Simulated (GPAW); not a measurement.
# Bands by layer and vacuum level of the (001) face of hcp Mg (6-atom slab), part 2 of 3

Aim: the bands that angle-resolved photoemission would see on the (001) face of hcp Mg (6-atom slab), and the vacuum level.

From the literature, measured:
- Work function, clean Mg(0001) work function: 3.84 eV (clean Mg surface, quoted literature value; literature value quoted for comparison; surface orientation of the measured sample not stated explicitly). Quoted in “O adsorption and incipient oxidation of the Mg(0001) surface”, 2003, arxiv:cond-mat/0307038.
- Relaxation, expansion of first interlayer distance relative to bulk spacing: 1.7 % (clean Mg(0001), quoted literature value; literature value quoted for comparison; temperature not stated). Quoted in “O adsorption and incipient oxidation of the Mg(0001) surface”, 2003, arxiv:cond-mat/0307038.

GPAW 26.7.0; DFT, PBEsol, PAW datasets of GPAW, plane waves, scalar-relativistic.

So far: Starting point; The crystal that the slab is cut from.

**3. Relaxation**

System of this step: Mg. The cell holds 6 atoms: 6 Mg. Its edges and angles: a = 3.209 Å, b = 3.209 Å, c = 29.026 Å, α = 90.0°, β = 90.0°, γ = 120.0°. It derives from Mg. How the cell was made: stoichiometric; both faces alike. Regions: L1, 1 atom (1 Mg); L2, 1 atom (1 Mg); L3, 1 atom (1 Mg); rest, 3 atoms (3 Mg). Vacuum lies along c.

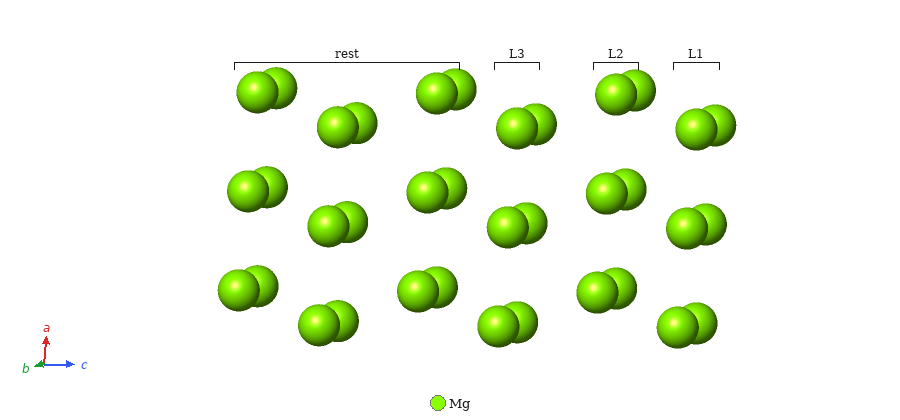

The cell of this step (magnesium green). 3×2×1 cells are drawn.

The cut or typed positions aren't at rest, and spectra shift with geometry, so the relaxation comes first. 2 atoms are held to stand for the bulk.

Input file run.py:

```python
import json
import numpy as np
from ase import Atoms
from ase.parallel import paropen
from gpaw import GPAW, PW, FermiDirac, Mixer, MixerDif, setup_paths
from ase.constraints import FixAtoms
from ase.optimize import BFGS

setup_paths.insert(0, '.')
atoms = Atoms(['Mg', 'Mg', 'Mg', 'Mg', 'Mg', 'Mg'],
              cell=[[3.2093, 0.0, 0.0], [-1.60465, 2.779335, 0.0], [0.0, 0.0, 29.02575]],
              scaled_positions=[[0.333333, 0.666667, 0.724383], [0.666667, 0.333333, 0.63463], [0.333333, 0.666667, 0.544877], [0.666667, 0.333333, 0.455123], [0.333333, 0.666667, 0.36537], [0.666667, 0.333333, 0.275617]],
              pbc=(True, True, True))
params = dict(mode=PW(420),
              xc='PBEsol',
              kpts={'size': (12, 12, 1), 'gamma': True},
              occupations=FermiDirac(0.05),
              nbands=-8,
              maxiter=200,
              txt='gs.txt',
              mixer=Mixer(0.05, 8, 80))
atoms.set_constraint(FixAtoms([2, 3]))
atoms.calc = calc = GPAW(**params)
opt = BFGS(atoms, trajectory='relax.traj', logfile='relax.log')
done = opt.run(fmax=0.03, steps=45)
atoms.get_potential_energy()
ef = calc.get_fermi_level()
nk, ns = len(calc.get_ibz_k_points()), calc.get_number_of_spins()
out = dict(free=atoms.get_potential_energy(force_consistent=True), ef=ef, nel=calc.get_number_of_electrons(), cell=atoms.cell[:], frac=atoms.get_scaled_positions(wrap=False),
           eig=[[calc.get_eigenvalues(k, s) for k in range(nk)] for s in range(ns)], forces=atoms.get_forces(apply_constraint=False), done=bool(done))
out['v'] = calc.get_electrostatic_potential().mean(axis=(0, 1))
with paropen('out.json', 'w') as f:
    json.dump(out, f, default=lambda a: a.tolist())
```

Started as:

```
> gpaw-setup -f PBEsol Mg > setup.log
> OMP_NUM_THREADS=1 mpirun -n 8 gpaw python run.py > run.log
```

Numbers of over 12 decimals in the logs are rounded to 6 here.

What it wrote:

```text
__  _  _
 | _ |_)|_||  |
 |__||  | ||/\| - 26.7.0

units:  Angstrom and eV
cores:  8
OpenMP: True

Versions:

Paths:

Git-hashes:

OMP_NUM_THREADS: 1

Environment variables:
  GPAW_CPUPY:          False
  GPAW_DEBUG:          False
  GPAW_MPI_BACKEND:    cgpaw
  GPAW_MPI_OPTIONS:    None
  GPAW_NO_C_EXTENSION: False
  GPAW_NO_GPU_MPI:     False
  GPAW_TRACE:          False
  GPAW_USE_GPUS:       False

Input parameters:
  mode=PW(ecut=420.0),
  kpts=MonkhorstPack(size=(12, 12, 1), gamma=True),
  maxiter=200,
  mixer=Pulay(name='pulay', nmaxold=8, beta=0.05, weight=80, sigma=0.015, g_ss=None),
  nbands=-8,
  occupations=Occupations(name='fermi-dirac', width=0.05, fixmagmom=False),
  xc=XC(name='PBEsol')

Diagonalizing LCAO Hamiltonian
Converting LCAO to pw mode

        Mg

           Mg

        Mg

           Mg

        Mg

           Mg

Atoms  # Å, Bohr magnetons
|   | symbol |         x |        y |         z |    initial magnetic moments |
|---|--------|-----------|----------|-----------|-----------------------------|
| 0 |     Mg | -0.000002 | 1.852891 | 21.025760 | ( 0.0000,  0.0000,  0.0000) |
| 1 |     Mg |  1.604652 | 0.926444 | 18.420612 | ( 0.0000,  0.0000,  0.0000) |
| 2 |     Mg | -0.000002 | 1.852891 | 15.815464 | ( 0.0000,  0.0000,  0.0000) |
| 3 |     Mg |  1.604652 | 0.926444 | 13.210286 | ( 0.0000,  0.0000,  0.0000) |
| 4 |     Mg | -0.000002 | 1.852891 | 10.605138 | ( 0.0000,  0.0000,  0.0000) |
| 5 |     Mg |  1.604652 | 0.926444 |  7.999990 | ( 0.0000,  0.0000,  0.0000) |

Unit cell  # Å
| periodic |         x |        y |         z |   lengths |     angles |
|----------|-----------|----------|-----------|-----------|------------|
|      yes |  3.209300 | 0.000000 |  0.000000 |  3.209300 |  90.000000 |
|      yes | -1.604650 | 2.779335 |  0.000000 |  3.209300 |  90.000000 |
|      yes |  0.000000 | 0.000000 | 29.025750 | 29.025750 | 120.000003 |

Number of symmetries: 2
Symmetry operations  # r_c * U_cc + t_c -> r_c
|   | kind |            matrix            |
|---|------|------------------------------|
| 0 |  E   |  1, 0, 0,  0, 1, 0,  0, 0, 1 |
| 1 |  i   | -1, 0, 0,  0,-1, 0,  0, 0,-1 |

BZ-sampling:
  Number of BZ points: 144
  Number of IBZ points: 74

  Monkhorst-Pack size: [12, 12, 1]
  Monkhorst-Pack shift: [0.041667, 0.041667, 0.0]

K-points  # in reciprocal-cell coordinates
|     |                                coordinates |     weight |
|-----|--------------------------------------------|------------|
|   0 | ( -0.00000000,  -0.00000000,   0.00000000) | 0.00694444 |
|   1 | ( -0.00000000,   0.08333333,   0.00000000) | 0.01388889 |
|   2 | ( -0.00000000,   0.16666667,   0.00000000) | 0.01388889 |
|   3 | ( -0.00000000,   0.25000000,   0.00000000) | 0.01388889 |
|   4 | ( -0.00000000,   0.33333333,   0.00000000) | 0.01388889 |
|   5 | ( -0.00000000,   0.41666667,   0.00000000) | 0.01388889 |
|   6 | ( -0.00000000,   0.50000000,   0.00000000) | 0.00694444 |
|   7 | (  0.08333333,  -0.41666667,   0.00000000) | 0.01388889 |
|   8 | (  0.08333333,  -0.33333333,   0.00000000) | 0.01388889 |
|   9 | (  0.08333333,  -0.25000000,   0.00000000) | 0.01388889 |
| ... |                                            |            |
|  73 | (  0.50000000,   0.50000000,   0.00000000) | 0.00694444 |

Plane wave coefficients: 5125
Cutoff: 420.0 eV

Spin-components: 1 (collinear spins)
Bands:           38
Projectors:      30
Spin-degeneracy: 2
Datatype:        complex128

  Storage: CPU
  Wave functions: 230_584_000 bytes (28_823_000 per core)
  Projectors: 121_360_000 bytes (15_170_000 per core)

Parallelization:
  kpt:    8
  domain: 1
  band:   1

Density:
  Valence electrons: 60.0
  Components: 1
  Grid points: [ 16  16 140]
  Charge: 0.0  # |e|

Potential:
  Grid points: [ 16  16 140]

species:
  Mg:
    name:    Magnesium
    Z:       12.0
    valence: 10
    core:    2
    charge:  0.0  # [|e|]
    compensation charges:
      type: gauss
      rc: 0.33  # [Å]
      lmax: 2
    cutoffs:
      filter: 1.86  # [Å]
      core: 0.54  # [Å]
    projectors
    | kind |    occ | energy [eV] | rcut [Å] |
    |------|--------|-------------|----------|
    |   2s |  2.000 |     -79.588 |    1.090 |
    |   3s |  2.000 |      -4.679 |    1.090 |
    |   2p |  6.000 |     -46.550 |    1.085 |
    |   3p |  0.000 |      -1.306 |    1.085 |
    |    d |        |       0.000 |    1.037 |

    Using partial waves for Mg as LCAO basis

Reference energy: -32626.111989  # eV

eigensolver:
  PPCG
  Converge bands: occupied
  niter=2

density mixing:
  Pulay-Mixer
  Linear mixing parameters: 0.05
  Old densities: 8
  Fourier metric: weight=80, sigma=0.015

occupation numbers:
  Fermi-Dirac:
    width: 0.0500  # eV

poisson solver:
  ecut: 3360.0  # eV

xc functional:
  name: PBEsol with 2 nearest neighbor stencil

Initialization done in: 2.878 s

convergence criteria:
- Maximum [total energy] change in last 3 cyles: 0.0005 eV / valence electron
- Maximum integral of absolute [dens]ity change: 0.0001 electrons / valence electron
- Maximum integral of absolute [eigenst]ate change: 4e-08 eV^2 / valence electron
maximum number of iterations: 200

SCF iterations
|iter     |     time |      energy | eigst |  dens |
|---------|----------|-------------|-------|-------|
|iter:   1|       0s |  -10.181585 | -0.06 |       |
|iter:   2|       2s |  -10.149892 | -1.76 | -1.52 |
|iter:   3|       4s |  -10.132682 | -2.61 | -1.56 |
|iter:   4|       5s |  -10.094938 | -2.75 | -1.58 |
|iter:   5|       7s |  -10.098980 | -2.77 | -1.72 |
|iter:   6|       9s |  -10.100141c| -2.45 | -1.88 |
|iter:   7|      11s |  -10.077194c| -3.28 | -2.20 |
|iter:   8|      13s |  -10.076975c| -4.25 | -2.79 |
|iter:   9|      15s |  -10.076022c| -4.31 | -2.82 |
|iter:  10|      17s |  -10.075865c| -4.96 | -3.33 |
|iter:  11|      19s |  -10.075859c| -5.78 | -3.77 |
|iter:  12|      21s |  -10.075858c| -6.06 | -3.94 |
|iter:  13|      23s |  -10.075859c| -6.75 | -4.38c|
|iter:  14|      24s |  -10.075861c| -7.10 | -4.46c|
|iter:  15|      26s |  -10.075861c| -7.57c| -5.27c|

Converged in 15 steps
SCF loop duration: 28.518 s (1.901 s/step)
Energy contributions relative to reference atoms: (reference = -32626.111989)

Energy contributions:
  Kinetic:         -11.328902
  Coulomb:          17.669477
  Zero:             -0.237181
  External:          0.000000
  Xc:              -16.162643
  Entropy:          -0.033225
  Spinorbit:         0.000000
  ----------------------------
  Free energy:     -10.092473
  Extrapolated:    -10.075861

dipole moment: (0.000000, 0.000000, 0.000000)  # |e|*Ang

[...]
maximum number of iterations: 200

SCF iterations
|iter     |     time |      energy | eigst |  dens |
|---------|----------|-------------|-------|-------|
|iter:   1|      61s |  -10.488151 | -2.26 |       |
|iter:   2|      64s |  -10.108638 | -2.49 | -1.61 |
|iter:   3|      66s |  -10.082721 | -3.76 | -2.22 |
|iter:   4|      68s |  -10.081465c| -4.20 | -2.81 |
[...]
|iter:  10|      79s |  -10.079569c| -6.78 | -4.07c|
|iter:  11|      81s |  -10.079572c| -7.59c| -4.47c|

Converged in 11 steps
SCF loop duration: 21.687 s (1.972 s/step)
Energy contributions relative to reference atoms: (reference = -32626.111989)

Energy contributions:
  Kinetic:         -11.144730
  Coulomb:          17.532662
  Zero:             -0.237162
  External:          0.000000
  Xc:              -16.214483
  Entropy:          -0.031718
  Spinorbit:         0.000000
  ----------------------------
  Free energy:     -10.095431
  Extrapolated:    -10.079572

dipole moment: (-0.000024, -0.000041, -0.000427)  # |e|*Ang

Fermi level: 0.159
Eigenvalues  # (at kpt = [-0.000, -0.000, 0.000])
| band index |      eig [eV] | occ [0-2] |
|------------|---------------|-----------|
[...]
|        ... |               |           |
[...]
No gap
No difference between direct/indirect transitions

Forces  # eV/Ang
|        x |        y |        z |
|----------|----------|----------|
[...]
Force computation time: 0.288  # s

[...]
Mg

           Mg

Atoms  # Å, Bohr magnetons
|   | symbol |         x |        y |         z |    initial magnetic moments |
|---|--------|-----------|----------|-----------|-----------------------------|
[...]
| 4 |     Mg |  0.000003 | 1.852888 | 10.644269 | ( 0.0000,  0.0000,  0.0000) |
| 5 |     Mg |  1.604647 | 0.926447 |  8.013090 | ( 0.0000,  0.0000,  0.0000) |

Unit cell  # Å
| periodic |         x |        y |         z |   lengths |     angles |
|----------|-----------|----------|-----------|-----------|------------|
|      yes |  3.209300 | 0.000000 |  0.000000 |  3.209300 |  90.000000 |
|      yes | -1.604650 | 2.779335 |  0.000000 |  3.209300 |  90.000000 |
|      yes |  0.000000 | 0.000000 | 29.025750 | 29.025750 | 120.000003 |

Initialization done in: 0.476 s

convergence criteria:
- Maximum [total energy] change in last 3 cyles: 0.0005 eV / valence electron
- Maximum integral of absolute [dens]ity change: 0.0001 electrons / valence electron
- Maximum integral of absolute [eigenst]ate change: 4e-08 eV^2 / valence electron
maximum number of iterations: 200

SCF iterations
|iter     |     time |      energy | eigst |  dens |
|---------|----------|-------------|-------|-------|
|iter:   1|      84s |  -10.079682c| -5.18 |       |
[...]
|iter:   3|      88s |  -10.079646c| -6.73 | -3.71 |
|iter:   4|      90s |  -10.079651c| -6.25 | -3.87 |
|iter:   5|      92s |  -10.079643c| -6.78 | -4.29c|
|iter:   6|      94s |  -10.079643c| -7.97c| -4.70c|

Converged in 6 steps
SCF loop duration: 11.610 s (1.935 s/step)
Energy contributions relative to reference atoms: (reference = -32626.111989)

Energy contributions:
  Kinetic:         -11.147985
  Coulomb:          17.537620
  Zero:             -0.237168
  External:          0.000000
  Xc:              -16.216247
  Entropy:          -0.031727
  Spinorbit:         0.000000
  ----------------------------
  Free energy:     -10.095506
  Extrapolated:    -10.079643

dipole moment: (-0.000117, -0.000202, -0.002109)  # |e|*Ang

Fermi level: 0.159
Eigenvalues  # (at kpt = [-0.000, -0.000, 0.000])
| band index |      eig [eV] | occ [0-2] |
|------------|---------------|-----------|
[...]
|        ... |               |           |
[...]
No gap
No difference between direct/indirect transitions

Forces  # eV/Ang
|        x |        y |        z |
|----------|----------|----------|
[...]
|  0.00000 | -0.00000 | -0.01234 |  # Mg   4
| -0.00000 |  0.00000 |  0.04726 |  # Mg   5

Force computation time: 0.250  # s

        Mg

           Mg

        Mg

           Mg

        Mg

           Mg

Atoms  # Å, Bohr magnetons
|   | symbol |         x |        y |         z |    initial magnetic moments |
|---|--------|-----------|----------|-----------|-----------------------------|
| 0 |     Mg |  0.000009 | 1.852885 | 20.968102 | ( 0.0000,  0.0000,  0.0000) |
| 1 |     Mg |  1.604642 | 0.926450 | 18.369645 | ( 0.0000,  0.0000,  0.0000) |
| 2 |     Mg | -0.000002 | 1.852891 | 15.815464 | ( 0.0000,  0.0000,  0.0000) |
| 3 |     Mg |  1.604652 | 0.926444 | 13.210286 | ( 0.0000,  0.0000,  0.0000) |
| 4 |     Mg |  0.000008 | 1.852885 | 10.656105 | ( 0.0000,  0.0000,  0.0000) |
| 5 |     Mg |  1.604641 | 0.926450 |  8.057648 | ( 0.0000,  0.0000,  0.0000) |

Unit cell  # Å
| periodic |         x |        y |         z |   lengths |     angles |
|----------|-----------|----------|-----------|-----------|------------|
|      yes |  3.209300 | 0.000000 |  0.000000 |  3.209300 |  90.000000 |
|      yes | -1.604650 | 2.779335 |  0.000000 |  3.209300 |  90.000000 |
|      yes |  0.000000 | 0.000000 | 29.025750 | 29.025750 | 120.000003 |

Initialization done in: 0.409 s

convergence criteria:
- Maximum [total energy] change in last 3 cyles: 0.0005 eV / valence electron
- Maximum integral of absolute [dens]ity change: 0.0001 electrons / valence electron
- Maximum integral of absolute [eigenst]ate change: 4e-08 eV^2 / valence electron
maximum number of iterations: 200

SCF iterations
|iter     |     time |      energy | eigst |  dens |
|---------|----------|-------------|-------|-------|
|iter:   1|      96s |  -10.938693 | -1.51 |       |
|iter:   2|      98s |  -10.212823 | -2.10 | -1.49 |
|iter:   3|     100s |  -10.137044 | -3.06 | -1.88 |
|iter:   4|     102s |  -10.096103 | -2.71 | -2.09 |
|iter:   5|     104s |  -10.093949 | -3.93 | -2.62 |
|iter:   6|     106s |  -10.090113c| -3.49 | -2.52 |
|iter:   7|     108s |  -10.108708c| -3.89 | -2.51 |
|iter:   8|     110s |  -10.083492c| -3.62 | -2.21 |
|iter:   9|     112s |  -10.083269c| -4.50 | -3.12 |
|iter:  10|     114s |  -10.083061c| -5.36 | -3.36 |
|iter:  11|     116s |  -10.083074c| -6.23 | -3.97 |
|iter:  12|     118s |  -10.083076c| -7.02 | -4.10c|
|iter:  13|     120s |  -10.083062c| -6.86 | -4.33c|
|iter:  14|     121s |  -10.083064c| -7.77c| -4.86c|

Converged in 14 steps
SCF loop duration: 26.206 s (1.872 s/step)
Energy contributions relative to reference atoms: (reference = -32626.111989)

Energy contributions:
  Kinetic:         -10.577012
  Coulomb:          17.127277
  Zero:             -0.237407
  External:          0.000000
  Xc:              -16.380704
  Entropy:          -0.030436
  Spinorbit:         0.000000
  ----------------------------
  Free energy:     -10.098282
  Extrapolated:    -10.083064

dipole moment: (-0.000027, -0.000047, -0.000487)  # |e|*Ang

Fermi level: 0.147
Eigenvalues  # (at kpt = [-0.000, -0.000, 0.000])
| band index |      eig [eV] | occ [0-2] |
|------------|---------------|-----------|
[...]
|        ... |               |           |
[...]
|         30 |        -0.980 |     2.000 |
|         31 |         0.735 |     0.000 |
|         32 |         2.201 |     0.000 |
|         33 |         3.333 |     0.000 |
|         34 |         3.755 |     0.000 |
|         35 |         4.819 |     0.000 |
|         36 |         4.869 |     0.000 |
|         37 |         6.742 |     0.000 |

No gap
No difference between direct/indirect transitions

Forces  # eV/Ang
|        x |        y |        z |
|----------|----------|----------|
| -0.00000 |  0.00000 | -0.01416 |  # Mg   0
|  0.00000 | -0.00000 | -0.00773 |  # Mg   1
|  0.00000 | -0.00000 | -0.06552 |  # Mg   2
| -0.00000 |  0.00000 |  0.06552 |  # Mg   3
| -0.00000 |  0.00000 |  0.00773 |  # Mg   4
|  0.00000 | -0.00000 |  0.01416 |  # Mg   5

Force computation time: 0.236  # s
```

Run time: 2.1 min. Hardware: 8 MPI ranks of Intel Xeon at 2.60GHz (Ice Lake), shared host.

Step by step:

```
step  energy less that of the first step (eV)  largest force (eV/Å)
   1                                   0.0000                0.0674
   2                                  -0.0002                0.0636
   3                                  -0.0025                0.0344
   4                                  -0.0037                0.0495
   5                                  -0.0038                0.0473
   6                                  -0.0072                0.0142
```

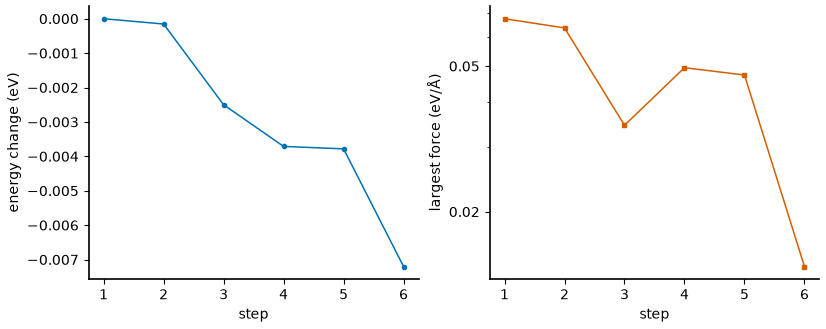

Energy and largest force along the relaxation.

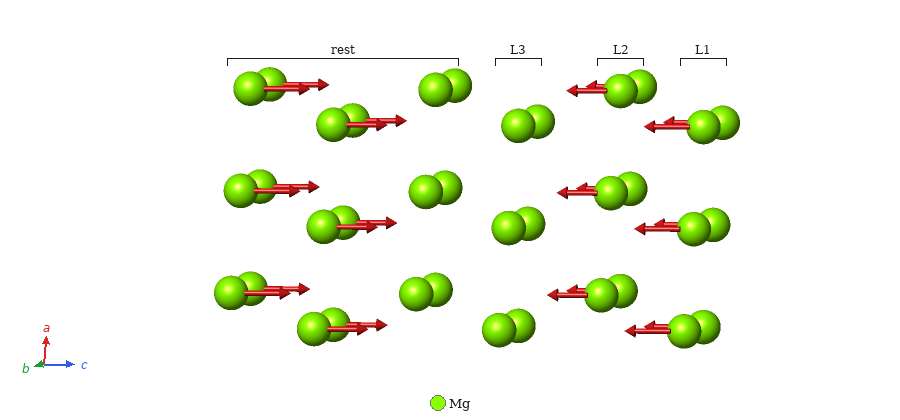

Displacements in the relaxation, exaggerated; the longest in the cell stands for 0.06 Å. 3×2×1 cells are drawn.

The atoms that moved most (Å):

```
atom     dx     dy      dz  length
 Mg1  0.000  0.000  -0.058   0.058
 Mg6  0.000  0.000   0.058   0.058
 Mg5  0.000  0.000   0.051   0.051
 Mg2  0.000  0.000  -0.051   0.051
```

Final coordinates:

```cif
data_structure
_symmetry_space_group_name_H-M 'P 1'
_symmetry_Int_Tables_number 1
_cell_length_a 3.2093
_cell_length_b 3.2093
_cell_length_c 29.0257
_cell_angle_alpha 90.000
_cell_angle_beta 90.000
_cell_angle_gamma 120.000
_cell_volume 258.90
loop_
_atom_site_label
_atom_site_type_symbol
_atom_site_fract_x
_atom_site_fract_y
_atom_site_fract_z
_atom_site_occupancy
Mg1 Mg 0.33334 0.66666 0.72240 1
Mg2 Mg 0.66666 0.33334 0.63287 1
Mg3 Mg 0.33333 0.66667 0.54488 1
Mg4 Mg 0.66667 0.33333 0.45512 1
Mg5 Mg 0.33334 0.66666 0.36713 1
Mg6 Mg 0.66666 0.33334 0.27760 1
```

Numbers from this step:

```yaml
free_energy: -10.10 eV
fermi_energy: 0.1473 eV
work_function_upper_face: 3.769 eV
work_function_lower_face: 3.769 eV
```

The relaxation ends 1.2 meV an atom lower, with a reported largest force of 0.014 eV/Å.

(Continued in part 3 of 3.)

[Logs are printed without paths, hosts, clocks, repeated set-up lines and the standing remarks that a program may print on its own settings, such as how far it seeks lower states.]

[Hosts, paths, dates, database ids (printed as entryN), source tags and the programs' standing remarks are cut or masked in the printed files.]

[Maps of the electrostatic potential energy from the unnamed code leave out the sawtooth potential of an applied field or a dipole correction, so their vacuum need not be flat; work functions include it.]
